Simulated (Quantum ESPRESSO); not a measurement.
**The states of the two spins in TiAu**

Aim: the densities of states of TiAu in the lowest state of several starts.

Calculated with Quantum ESPRESSO 7.5; PBE; plane waves with GBRV 1.5 PBE potentials, no spin-orbit coupling.

### 1. Set-up

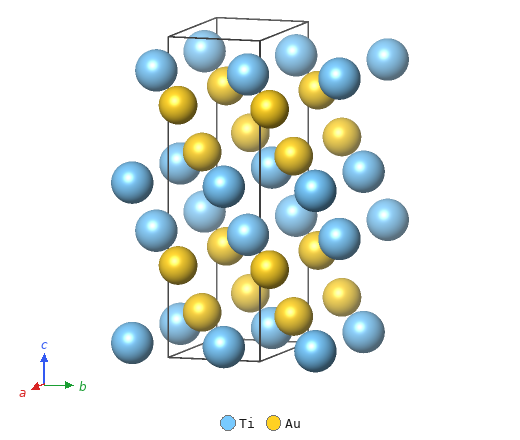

Start, viewed slightly off an axis; titanium blue, gold yellow. 2×2×1 cells are drawn. Some periodic images of atoms are drawn too.

The cell comes from Materials Project 2023-11-01, a database of computed structures, and need not be the stable phase.

### 2. The magnetic state

This state came out lowest in a comparison of starts that is told elsewhere.

pw.in

```
&CONTROL
  calculation = 'scf'
  prefix = 'pwscf'
  outdir = './tmp'
  pseudo_dir = './pseudo'
  disk_io = 'low'
/
&SYSTEM
  ibrav = 0
  celldm(1) = 8
  nat = 8
  ntyp = 3
  ecutwfc = 40
  ecutrho = 280
  nbnd = 63
  occupations = 'smearing'
  smearing = 'fd'
  degauss = 0.00734986
  nspin = 2
  starting_magnetization(1) = 0.0833
  starting_magnetization(2) = -0.0833
  starting_magnetization(3) = 0
/
&ELECTRONS
  conv_thr = 1.6d-08
  electron_maxstep = 150
  mixing_beta = 0.3
/
ATOMIC_SPECIES
Ti1    47.8670 ti_pbe_v1.4.uspp.F.UPF
Ti2    47.8670 ti_pbe_v1.4.uspp.F.UPF
Au    196.9666 au_pbe_v1.uspp.F.UPF
CELL_PARAMETERS alat
   1.0901526168627    0.0000000000000    0.0000000000000
   0.0000000000000    0.6980635076285    0.0000000000000
   0.0000000000000    0.0000000000000    2.3373611420064
ATOMIC_POSITIONS crystal
Ti1     0.2500000000    0.0000000000    0.4100952550
Ti2     0.2500000000    0.0000000000    0.9100952550
Ti2     0.7500000000    0.0000000000    0.0899047450
Ti1     0.7500000000    0.0000000000    0.5899047450
Au      0.2500000000    0.5000000000    0.1620552400
Au      0.2500000000    0.5000000000    0.6620552400
Au      0.7500000000    0.5000000000    0.3379447600
Au      0.7500000000    0.5000000000    0.8379447600
K_POINTS automatic
6 10 3 0 0 0
```

On the command line:

```bash
$ OMP_NUM_THREADS=1 mpirun -n 4 pw.x -nk 4 -in pw.in > pw.out
```

The log of the run:

```text
Program PWSCF v.7.5 starts

     Message from routine setup:
     using ibrav=0 with symmetry is DISCOURAGED, use correct ibrav instead

     K-points division:     npool     =       4
     Subspace diagonalization in iterative solution of the eigenvalue problem:

     bravais-lattice index     =            0
     lattice parameter (alat)  =       8.0000  a.u.
     unit-cell volume          =     910.7056 (a.u.)^3
     number of atoms/cell      =            8
     number of atomic types    =            3
     number of electrons       =        92.00
     number of Kohn-Sham states=           63
     kinetic-energy cutoff     =      40.0000  Ry
     charge density cutoff     =     280.0000  Ry
     scf convergence threshold =      1.6E-08
     mixing beta               =       0.3000
     number of iterations used =            8  plain     mixing
     Exchange-correlation= SLA  PW   PBE  PBE
                           (   1   4   3   4   0   0   0)

     celldm(1)=   8.000000  celldm(2)=   0.000000  celldm(3)=   0.000000
     celldm(4)=   0.000000  celldm(5)=   0.000000  celldm(6)=   0.000000

     crystal axes: (cart. coord. in units of alat)
               a(1) = (   1.090153   0.000000   0.000000 )
               a(2) = (   0.000000   0.698064   0.000000 )
               a(3) = (   0.000000   0.000000   2.337361 )

     reciprocal axes: (cart. coord. in units 2 pi/alat)
               b(1) = (  0.917303  0.000000  0.000000 )
               b(2) = (  0.000000  1.432534  0.000000 )
               b(3) = (  0.000000  0.000000  0.427833 )

     PseudoPot. # 1 for Ti read from file:
     ti_pbe_v1.4.uspp.F.UPF
     Pseudo is Ultrasoft + core correction, Zval = 12.0

     PseudoPot. # 2 for Ti read from file:
     ti_pbe_v1.4.uspp.F.UPF
     Pseudo is Ultrasoft + core correction, Zval = 12.0

     PseudoPot. # 3 for Au read from file:
     au_pbe_v1.uspp.F.UPF
     Pseudo is Ultrasoft + core correction, Zval = 11.0

     atomic species   valence    mass     pseudopotential
     Ti1              12.00    47.86700     Ti( 1.00)
     Ti2              12.00    47.86700     Ti( 1.00)
     Au               11.00   196.96660     Au( 1.00)

     Starting magnetic structure
     atomic species   magnetization
     Ti1             0.083
     Ti2            -0.083
     Au              0.000

      8 Sym. Ops., with inversion, found ( 4 have fractional translation)

   Cartesian axes

     site n.     atom                  positions (alat units)
         1        Ti1    tau(   1) = (   0.2725382   0.0000000   0.9585407  )
         2        Ti2    tau(   2) = (   0.2725382   0.0000000   2.1272213  )
         3        Ti2    tau(   3) = (   0.8176145   0.0000000   0.2101399  )
         4        Ti1    tau(   4) = (   0.8176145   0.0000000   1.3788204  )
         5        Au     tau(   5) = (   0.2725382   0.3490318   0.3787816  )
         6        Au     tau(   6) = (   0.2725382   0.3490318   1.5474622  )
         7        Au     tau(   7) = (   0.8176145   0.3490318   0.7898990  )
         8        Au     tau(   8) = (   0.8176145   0.3490318   1.9585795  )

     number of k points=    48  Fermi-Dirac smearing, width (Ry)=  0.0073
                       cart. coord. in units 2pi/alat
        k(    1) = (   0.0000000   0.0000000   0.0000000), wk =   0.0055556
        k(    2) = (   0.0000000   0.0000000   0.1426110), wk =   0.0111111
        k(    3) = (   0.0000000   0.1432534   0.0000000), wk =   0.0111111
        k(    4) = (   0.0000000   0.1432534   0.1426110), wk =   0.0222222
        k(    5) = (   0.0000000   0.2865069   0.0000000), wk =   0.0111111
        [... 43 further k-points ...]

     Dense  grid:    72049 G-vectors     FFT dimensions: (  48,  30, 100)

     Smooth grid:    31155 G-vectors     FFT dimensions: (  36,  24,  75)

     Check: negative core charge=   -0.000003
     Generating pointlists ...
     new r_m :   0.2759 (alat units)  2.2072 (a.u.) for type    1
     new r_m :   0.2759 (alat units)  2.2072 (a.u.) for type    2
     new r_m :   0.2759 (alat units)  2.2072 (a.u.) for type    3

     Initial potential from superposition of free atoms

     starting charge      87.9993, renormalised to      92.0000

     negative rho (up, down):  3.004E-03 3.004E-03
     Starting wfcs are   76 randomized atomic wfcs

     Self-consistent Calculation

     iteration #  1     ecut=    40.00 Ry     beta= 0.30
     Davidson diagonalization with overlap
     ethr =  1.00E-02,  avg # of iterations =  2.6

     negative rho (up, down):  2.027E-03 2.027E-03

     total energy              =    -924.55219849 Ry
     estimated scf accuracy    <      32.79954797 Ry

     total magnetization       =    -0.00 Bohr mag/cell
     absolute magnetization    =     2.56 Bohr mag/cell

     iteration #  2     ecut=    40.00 Ry     beta= 0.30
     Davidson diagonalization with overlap
     ethr =  1.00E-02,  avg # of iterations =  4.1

     negative rho (up, down):  2.332E-03 2.332E-03

     total energy              =    -937.07843511 Ry
     estimated scf accuracy    <      18.58924636 Ry

     total magnetization       =    -0.00 Bohr mag/cell
     absolute magnetization    =     0.31 Bohr mag/cell

     [... further iterations left out ...]

     iteration # 19     ecut=    40.00 Ry     beta= 0.30
     Davidson diagonalization with overlap
     ethr =  4.14E-10,  avg # of iterations =  3.6

     negative rho (up, down):  2.231E-03 2.231E-03

     total energy              =    -937.19972446 Ry
     estimated scf accuracy    <       0.00000004 Ry

     total magnetization       =    -0.00 Bohr mag/cell
     absolute magnetization    =     4.03 Bohr mag/cell

     iteration # 20     ecut=    40.00 Ry     beta= 0.30
     Davidson diagonalization with overlap
     ethr =  4.72E-11,  avg # of iterations =  4.1

     negative rho (up, down):  2.232E-03 2.232E-03

     Magnetic moment per site  (integrated on atomic sphere of radius R)
     atom   1 (R=0.276)  charge= 10.3546  magn=  0.7798
     atom   2 (R=0.276)  charge= 10.3545  magn= -0.7799
     atom   3 (R=0.276)  charge= 10.3545  magn= -0.7799
     atom   4 (R=0.276)  charge= 10.3546  magn=  0.7798
     atom   5 (R=0.276)  charge=  9.3161  magn= -0.0278
     atom   6 (R=0.276)  charge=  9.3161  magn=  0.0278
     atom   7 (R=0.276)  charge=  9.3161  magn=  0.0278
     atom   8 (R=0.276)  charge=  9.3161  magn= -0.0278

     End of self-consistent calculation

     [... lines left out ...]
     the Fermi energy is    15.1509 ev

!    total energy              =    -937.19972468 Ry
     estimated scf accuracy    <       0.00000002 Ry
     smearing contrib. (-TS)   =      -0.01703791 Ry
     internal energy E=F+TS    =    -937.18268677 Ry

     The total energy is F=E-TS. E is the sum of the following terms:
     one-electron contribution =    -113.60661289 Ry
     hartree contribution      =     128.59441366 Ry
     xc contribution           =    -321.13158981 Ry
     ewald contribution        =    -631.03889772 Ry

     total magnetization       =    -0.00 Bohr mag/cell
     absolute magnetization    =     4.04 Bohr mag/cell

     convergence has been achieved in  20 iterations

=------------------------------------------------------------------------------=
   JOB DONE.
=------------------------------------------------------------------------------=
```

Wall time 4.3 min (4 MPI ranks of Arm Neoverse V2, shared host); peak memory 1.2 GiB.

Spin moment in the atom's sphere by atom:

| atom | spin moment in the atom's sphere (μB) |
| --- | --- |
| Ti1 | 0.780 |
| Ti2 | -0.780 |
| Ti3 | -0.780 |
| Ti4 | 0.780 |
| Au5 | -0.028 |
| Au6 | 0.028 |
| Au7 | 0.028 |
| Au8 | -0.028 |

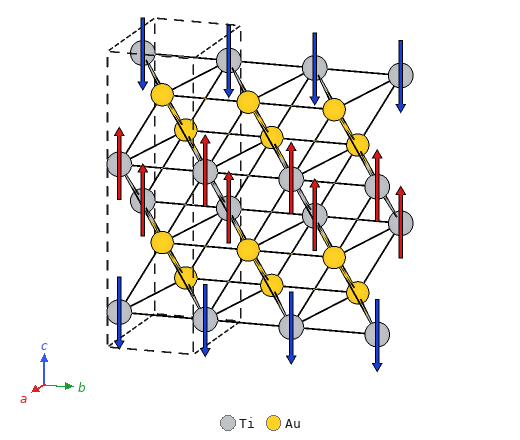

Spin moment in the atom's sphere as arrows, the longest 0.780 μB. Up and down stand for the sign. Arrows give size and sign along the axis of quantisation, drawn up and down the page. The two directions have two colours. 1×3×1 cells are drawn. Some periodic images of atoms are drawn too.

Numbers from this step:

```yaml
smearing_term_ts: 0.2318 eV
magnetization: 0 μB
absolute_magnetization: 4.035 μB
final_state: antiferromagnetic
```

(Continued in part 2 of 2.)

[Logs and program files are shortened in this print: banners, set-up blocks, solver, clock and traceback lines can be left out without a mark of their own.]

[Logs are printed without paths, hosts, clocks, repeated set-up lines and the standing remarks that a program may print on its own settings, such as how far it seeks lower states.]

[Hosts, paths, dates, database ids (printed as entryN), source tags and the programs' standing remarks are cut or masked in the printed files.]

[Where a cell is said to come from a database of computed structures, the database is the Materials Project.]
